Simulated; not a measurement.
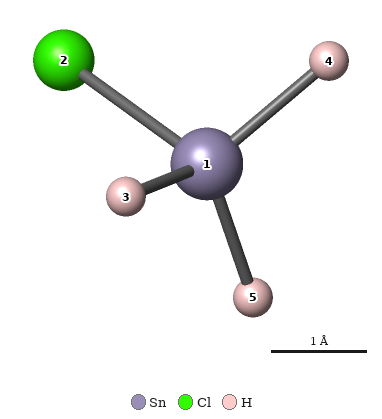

*The structure as given in the input (ball-and-stick view, seen at a tilt; atoms are numbered from 1 in the order of the input). Sticks mark near contacts.*

Bond lengths as drawn: Cl–Sn 2.33 Å and H–Sn 1.70 Å.

Single-point calculation, with input and output: SnH3Cl

System: SnH3Cl.
Method: RKS r2SCAN-D4/def2-TZVP.

The geometry comes from this level: PBE0-D4/def2-TZVP.

Log
```
Functional definition: r2SCAN
  name "r2SCAN"
  cite "Furness, Kaplan, Ning, Perdew & Sun, J. Phys. Chem. Lett. 11, 8208 (2020) doi:10.1021/acs.jpclett.0c02405"
  cite "Furness, Kaplan, Ning, Perdew & Sun, J. Phys. Chem. Lett. 11, 9248 (2020) doi:10.1021/acs.jpclett.0c03077"
  parent r2scan
  parameter k0 = 0.174
  parameter k1 = 0.065
  parameter a1 = 4.9479
  exchange = r2scan_x(k0 = k0, k1 = k1, a1 = a1)
  correlation = r2scan_c
these checks for a lower state are left out or cut short: starts
776 factors; their error is unknown
mean field evaluation 1: about -18405.3294 eV, gradient 6.9e0 eV
mean field evaluation 2: about -18405.3531 eV, gradient 3.8e-2 eV
mean field evaluation 4: about -18405.3466 eV, gradient 2.6e-5 eV
mean field -18405.34663136 eV, -676.3840131104 hartree, gradient 2.2e-5 eV, S^2 0.000000; 0 other end points of the search recorded, 0 dependent functions left out
reference -18405.34664418 eV, -676.3840135816 hartree; 21, 21 occupied and 84, 84 virtual orbitals, 776 factors
Total energy: -18405.36490096 eV, -676.3846845060 hartree
Checks for a lower state left out: starts
```

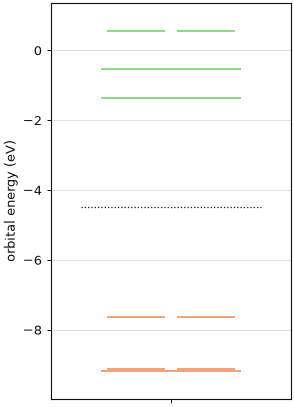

*Orbital energies near the frontier; the dotted line parts filled from empty levels, and levels within 0.02 eV of each other stand side by side.*

Highest filled −7.62 eV, lowest empty −1.36 eV, 6.26 eV apart.

The run was set up as follows.

Input file
```yaml
crystal:
  periodic: [false, false, false]
  atoms:
    - {symbol: Sn, position_ang: [-0.001067, 0.001690, -0.182730]}
    - {symbol: Cl, position_ang: [0.012462, -0.019863, 2.150128]}
    - {symbol: H, position_ang: [1.629032, 0.010897, -0.665195]}
    - {symbol: H, position_ang: [-0.824319, 1.417689, -0.638028]}
    - {symbol: H, position_ang: [-0.816107, -1.410403, -0.664175]}
basis:
  gaussian: {orbitals: def2-TZVP, initial_orbitals: start.molden}
hamiltonian: {xc: r2scan, dispersion: d4}
scf: {omitted_lower_state_checks: [starts]}
output: {orbitals: {seedname: orbitals}}
```

Command:
```bash
dft run in.yaml --threads 4 --pin off --events-out ev --progress --plain --max-ram 3916MiB
```

Results in brief

```tsv
quantity	value
outcome	converged
total energy	−18405.3649 eV
mean-field energy	−18405.3466 eV
dispersion energy	−0.0183 eV
SCF solution under orbital rotations	stable
HOMO	−7.62 eV
LUMO	−1.36 eV
hardware	4 threads of Arm Neoverse V2, 23 GiB of memory available, shared host
wall time	1.3 s (CPU time 4.1 s)
peak memory	0.15 GiB
```
